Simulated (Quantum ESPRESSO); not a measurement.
# SnAs (Fm-3m): zone-centre phonons

Which modes does SnAs (Fm-3m) have at the zone centre?

Method: DFT LDA, scalar-relativistic, plane waves, GBRV ultrasoft pseudopotentials, in Quantum ESPRESSO 7.5.

The database entry behind the starting cell differs from later determinations by our own check (an axis about 0.7 % short against later determinations), so it need not match the best structure at ambient conditions.

### Step 1. The starting structure

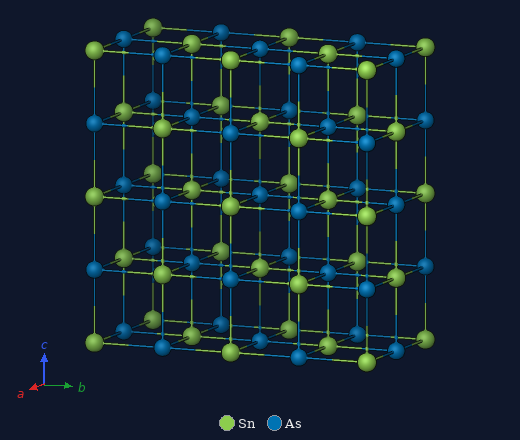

The cell as given, slightly off an axis (tin green, arsenic blue). 1×2×2 cells are drawn. This picture shows the conventional cell, with its axes. Some periodic images of atoms are drawn too.

### Step 2. A first look

Before anything dear is run, a loose run with smearing shows whether this is a metal and how far the cell is from rest.

probe.in reads:

```
&control
   calculation = 'scf'
   prefix = 'x'
   outdir = './tmp'
   pseudo_dir = './pseudo'
   tprnfor = .true.
   tstress = .true.
   verbosity = 'high'
/
&system
   ibrav = 0
   nat = 2
   ntyp = 2
   ecutwfc = 40.0
   ecutrho = 240.0
   occupations = 'smearing'
   smearing = 'gaussian'
   degauss = 0.01
/
&electrons
   conv_thr = 1.0d-07
   mixing_beta = 0.7
   electron_maxstep = 100
/
ATOMIC_SPECIES
 Sn    118.7100  Sn.upf
 As     74.9216  As.upf
CELL_PARAMETERS angstrom
     0.000000000    2.840500000    2.840500000
     2.840500000    0.000000000    2.840500000
     2.840500000    2.840500000    0.000000000
ATOMIC_POSITIONS crystal
 Sn     0.000000000   0.000000000   0.000000000
 As     0.500000000   0.500000000   0.500000000
K_POINTS automatic
 6 6 6 0 0 0
```

On the command line:

```bash
$ OMP_NUM_THREADS=1 mpirun -n 4 pw.x -nk 4 -in probe.in > probe.out
```

What it wrote:

```text
[banners, grids, parts of the stress and lines that vanish by symmetry left out]
Program PWSCF v.7.5
     Message from routine setup:
     using ibrav=0 with symmetry is DISCOURAGED, use correct ibrav instead
[...]
kinetic-energy cutoff     =      40.0000  Ry
     charge density cutoff     =     240.0000  Ry
     scf convergence threshold =      1.0E-07
[...]
Exchange-correlation= SLA  PZ   NOGX NOGC
                           (   1   1   0   0   0   0   0)
[...]
48 Sym. Ops., with inversion, found
[...]
(     0          1          0      )
                  (     0          0          1      )
[...]
( -0.0000000  1.0000000  0.0000000 )
                  ( -0.0000000  0.0000000  1.0000000 )
[...]
(     1          0         -1      )
                  (     0          0         -1      )
[...]
(  0.0000000 -1.0000000 -0.0000000 )
[...]
(    -1          1          0      )
                  (     0          1         -1      )
[...]
( -1.0000000  0.0000000 -0.0000000 )
                  ( -0.0000000  1.0000000 -0.0000000 )
[...]
number of k points=    16  Gaussian smearing, width (Ry)=  0.0100
[...]
End of self-consistent calculation
[...]
the Fermi energy is     9.3496 ev
!    total energy              =    -198.70941148 Ry
[...]
convergence has been achieved in  10 iterations
[...]
atom    1 type  1   force =    -0.00000000   -0.00000000   -0.00000000
     atom    2 type  2   force =     0.00000000    0.00000000    0.00000000
[...]
Total force =     0.000000     Total SCF correction =     0.000000
[...]
total   stress  (Ry/bohr**3)                   (kbar)     P=       -0.76
[...]
XML data file, charge density, pseudopotentials, collected wavefunctions

   JOB DONE.
```

Run time: 2.6 s. Hardware: 4 MPI ranks of Arm Neoverse V2, shared host; 10 s of CPU time.

Numbers from this step:

* volume per atom: 22.92 Å³
* pressure: -0.076 GPa
* gap on the k-mesh: 0 eV

No gap opens on this mesh, so smearing is kept; the start stands at -0.076 GPa.

### Step 3. Relaxation

The harmonic expansion starts where the forces on the atoms vanish, and stress shifts the frequencies, so cell and atoms are relaxed with tight thresholds.

relax.in reads:

```
&control
   calculation = 'vc-relax'
   prefix = 'x'
   outdir = './tmp'
   pseudo_dir = './pseudo'
   tprnfor = .true.
   tstress = .true.
   forc_conv_thr = 2.0d-05
   etot_conv_thr = 1.0d-07
   nstep = 40
/
&system
   ibrav = 0
   nat = 2
   ntyp = 2
   ecutwfc = 40.0
   ecutrho = 240.0
   occupations = 'smearing'
   smearing = 'mv'
   degauss = 0.02
/
&electrons
   conv_thr = 1.0d-11
   mixing_beta = 0.7
   electron_maxstep = 100
/
&ions
/
&cell
   press_conv_thr = 0.2
/
ATOMIC_SPECIES
 Sn    118.7100  Sn.upf
 As     74.9216  As.upf
CELL_PARAMETERS angstrom
     0.000000000    2.840500000    2.840500000
     2.840500000    0.000000000    2.840500000
     2.840500000    2.840500000    0.000000000
ATOMIC_POSITIONS crystal
 Sn     0.000000000   0.000000000   0.000000000
 As     0.500000000   0.500000000   0.500000000
K_POINTS automatic
 10 10 10 0 0 0
```

On the command line:

```bash
$ OMP_NUM_THREADS=1 mpirun -n 4 pw.x -nk 4 -in relax.in > relax.out
```

What it wrote:

```text
[banners, grids, parts of the stress and lines that vanish by symmetry left out]
[banner, memory and clock lines left out]
Program PWSCF v.7.5

[...]
kinetic-energy cutoff     =      40.0000  Ry
     charge density cutoff     =     240.0000  Ry
     scf convergence threshold =      1.0E-11
[...]
energy convergence thresh.=      1.0E-07
     force convergence thresh. =      2.0E-05
     press convergence thresh. =      2.0E-01
     Exchange-correlation= SLA  PZ   NOGX NOGC
                           (   1   1   0   0   0   0   0)
[...]
48 Sym. Ops., with inversion, found
[...]
number of k points=    47  Marzari-Vanderbilt smearing, width (Ry)=  0.0200
[...]
End of self-consistent calculation
[...]
the Fermi energy is     9.7172 ev
!    total energy              =    -198.71180324 Ry
[...]
convergence has been achieved in  13 iterations
[...]
atom    1 type  1   force =    -0.00000000   -0.00000000    0.00000000
     atom    2 type  2   force =     0.00000000    0.00000000   -0.00000000
     Total force =     0.000000     Total SCF correction =     0.000000
[...]
total   stress  (Ry/bohr**3)                   (kbar)     P=       -3.39
[...]
number of bfgs steps    =   0
[...]
CELL_PARAMETERS (angstrom)
[...]
ATOMIC_POSITIONS (crystal)
Sn              -0.0000000000        0.0000000000       -0.0000000000
As               0.5000000000        0.5000000000        0.5000000000
[...]
New effective cutoffs (rho, wfc):  239.71   40.04
[...]
End of self-consistent calculation
[...]
the Fermi energy is     9.7444 ev
!    total energy              =    -198.71181336 Ry
[...]
convergence has been achieved in   5 iterations
[...]
atom    1 type  1   force =     0.00000000   -0.00000000   -0.00000000
     atom    2 type  2   force =    -0.00000000    0.00000000    0.00000000
     Total force =     0.000000     Total SCF correction =     0.000000
[...]
total   stress  (Ry/bohr**3)                   (kbar)     P=       -2.13
[...]
number of bfgs steps    =   1
[...]
CELL_PARAMETERS (angstrom)
[...]
ATOMIC_POSITIONS (crystal)
Sn              -0.0000000000        0.0000000000        0.0000000000
As               0.5000000000        0.5000000000        0.5000000000
[...]
New effective cutoffs (rho, wfc):  240.13   40.11
[...]
End of self-consistent calculation
[...]
the Fermi energy is     9.7853 ev
!    total energy              =    -198.71181968 Ry
[...]
convergence has been achieved in   7 iterations
[...]
atom    1 type  1   force =     0.00000000    0.00000000    0.00000000
     atom    2 type  2   force =     0.00000000    0.00000000    0.00000000
     Total force =     0.000000     Total SCF correction =     0.000000
[...]
total   stress  (Ry/bohr**3)                   (kbar)     P=       -0.18
[...]
number of bfgs steps    =   2
[...]
CELL_PARAMETERS (angstrom)
[...]
ATOMIC_POSITIONS (crystal)
Sn              -0.0000000000        0.0000000000        0.0000000000
As               0.5000000000        0.5000000000        0.5000000000
[...]
New effective cutoffs (rho, wfc):  240.17   40.11
[...]
End of self-consistent calculation
[...]
the Fermi energy is     9.7891 ev
!    total energy              =    -198.71181972 Ry
[...]
convergence has been achieved in   5 iterations
[...]
atom    1 type  1   force =    -0.00000000    0.00000000    0.00000000
     atom    2 type  2   force =     0.00000000    0.00000000    0.00000000
     Total force =     0.000000     Total SCF correction =     0.000000
[...]
total   stress  (Ry/bohr**3)                   (kbar)     P=        0.00
[...]
bfgs converged in   4 scf cycles and   3 bfgs steps
[...]
End of BFGS Geometry Optimization
     Final enthalpy           =    -198.7118197199 Ry
     File ./tmp/x.bfgs deleted, as requested
[...]
CELL_PARAMETERS (angstrom)
[...]
ATOMIC_POSITIONS (crystal)
Sn              -0.0000000000        0.0000000000        0.0000000000
As               0.5000000000        0.5000000000        0.5000000000
[...]
Final scf calculation at the relaxed structure.
[...]
kinetic-energy cutoff     =      40.0000  Ry
     charge density cutoff     =     240.0000  Ry
     scf convergence threshold =      1.0E-13
[...]
press convergence thresh. =      2.0E-01
     Exchange-correlation= SLA  PZ   NOGX NOGC
                           (   1   1   0   0   0   0   0)
[...]
48 Sym. Ops., with inversion, found
[...]
number of k points=    47  Marzari-Vanderbilt smearing, width (Ry)=  0.0200
[...]
c_bands:  1 eigenvalues not converged
     c_bands:  3 eigenvalues not converged
     c_bands:  1 eigenvalues not converged
     c_bands:  1 eigenvalues not converged
     c_bands:  2 eigenvalues not converged
     c_bands:  2 eigenvalues not converged
     c_bands:  1 eigenvalues not converged
     c_bands:  1 eigenvalues not converged
[...]
End of self-consistent calculation
[...]
the Fermi energy is     9.7891 ev
!    total energy              =    -198.71181170 Ry
[...]
convergence has been achieved in  18 iterations
[...]
atom    1 type  1   force =     0.00000000   -0.00000000   -0.00000000
     atom    2 type  2   force =     0.00000000   -0.00000000    0.00000000
     Total force =     0.000000     Total SCF correction =     0.000000
[...]
total   stress  (Ry/bohr**3)                   (kbar)     P=        0.12
[...]
XML data file, charge density, pseudopotentials, collected wavefunctions
```

Run time: 20 s. Hardware: 4 MPI ranks.

Step by step:

| step | energy less that of the first step (eV) | largest force (eV/Å) | pressure (GPa) | volume (Å³) |
| --- | --- | --- | --- | --- |
| 1 | 0.0000 | 0.0000 | -0.34 | 45.84 |
| 2 | -0.0001 | 0.0000 | -0.21 | 45.76 |
| 3 | -0.0002 | 0.0000 | -0.02 | 45.64 |
| 4 | -0.0002 | 0.0000 | 0.00 | 45.63 |
| 5 | -0.0001 | 0.0000 | 0.01 | 45.63 |

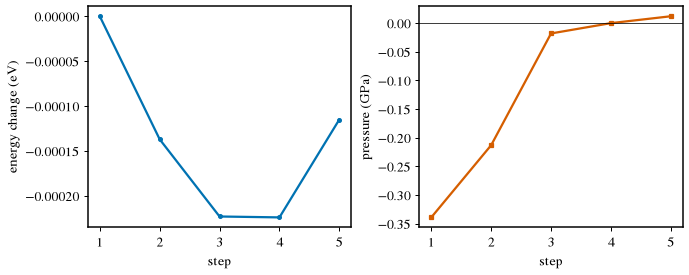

Energy and pressure along the relaxation.

```
conventional cell, symmetrised  before  after  change
                         a (Å)   5.681  5.672  -0.2 %
                         b (Å)   5.681  5.672  -0.2 %
                         c (Å)   5.681  5.672  -0.2 %
              volume (Å³/atom)   22.92  22.81  -0.5 %
```

Final coordinates:

```
Sn As
1.0
     0.00000    2.83618    2.83618
     2.83618    0.00000    2.83618
     2.83618    2.83618    0.00000
Sn As
1 1
Cartesian
  0.0000 0.0000 0.0000
  2.8362 2.8362 2.8362
```

The last row of the table of steps is pw.x's closing run on a basis chosen anew for the final cell, so its energy can jump.

Read from the output:

- volume per atom: 22.81 Å³
- pressure: 0.01200 GPa

The volume changes by -0.5 % from the cell with which this run began.

### Step 4. Self-consistent run for the response

The response is built on this ground state, so it is converged far tighter than an energy would need. Smearing stays on, as the first look found no gap above 0.3 eV.

scf.in reads:

```
&control
   calculation = 'scf'
   prefix = 'x'
   outdir = './tmp'
   pseudo_dir = './pseudo'
   tprnfor = .true.
   tstress = .true.
/
&system
   ibrav = 0
   nat = 2
   ntyp = 2
   ecutwfc = 40.0
   ecutrho = 240.0
   occupations = 'smearing'
   smearing = 'mv'
   degauss = 0.02
/
&electrons
   conv_thr = 1.0d-12
   mixing_beta = 0.7
   electron_maxstep = 100
/
ATOMIC_SPECIES
 Sn    118.7100  Sn.upf
 As     74.9216  As.upf
CELL_PARAMETERS angstrom
     0.000000000    2.836180912    2.836180912
     2.836180912    0.000000000    2.836180912
     2.836180912    2.836180912    0.000000000
ATOMIC_POSITIONS crystal
 Sn     0.000000000   0.000000000   0.000000000
 As     0.500000000   0.500000000   0.500000000
K_POINTS automatic
 10 10 10 0 0 0
```

On the command line:

```bash
$ OMP_NUM_THREADS=1 mpirun -n 4 pw.x -nk 4 -in scf.in > scf.out
```

What it wrote:

```text
[banners, grids, parts of the stress and lines that vanish by symmetry left out]
[banner, memory and clock lines left out]
Program PWSCF v.7.5

[...]
kinetic-energy cutoff     =      40.0000  Ry
     charge density cutoff     =     240.0000  Ry
     scf convergence threshold =      1.0E-12
[...]
Exchange-correlation= SLA  PZ   NOGX NOGC
                           (   1   1   0   0   0   0   0)
[...]
48 Sym. Ops., with inversion, found
[...]
number of k points=    47  Marzari-Vanderbilt smearing, width (Ry)=  0.0200
[...]
End of self-consistent calculation
[...]
the Fermi energy is     9.7891 ev
!    total energy              =    -198.71181170 Ry
[...]
convergence has been achieved in  14 iterations
[...]
atom    1 type  1   force =     0.00000000    0.00000000    0.00000000
     atom    2 type  2   force =     0.00000000   -0.00000000    0.00000000
     Total force =     0.000000     Total SCF correction =     0.000000
[...]
total   stress  (Ry/bohr**3)                   (kbar)     P=        0.12
[...]
XML data file, charge density, pseudopotentials, collected wavefunctions
```

The job ended after 5.9 s (4 MPI ranks; 23 s of CPU time).

The cell stands at 0.012 GPa, close enough for phonons.

(Continued in part 2 of 2.)

[Host names and launcher messages were left out of these logs when they were recorded.]

[Logs are printed without paths, hosts, clocks, repeated set-up lines and the standing remarks that a program may print on its own settings, such as how far it seeks lower states.]

[Hosts, paths, dates, database ids (printed as entryN), source tags and the programs' standing remarks are cut or masked in the printed files.]
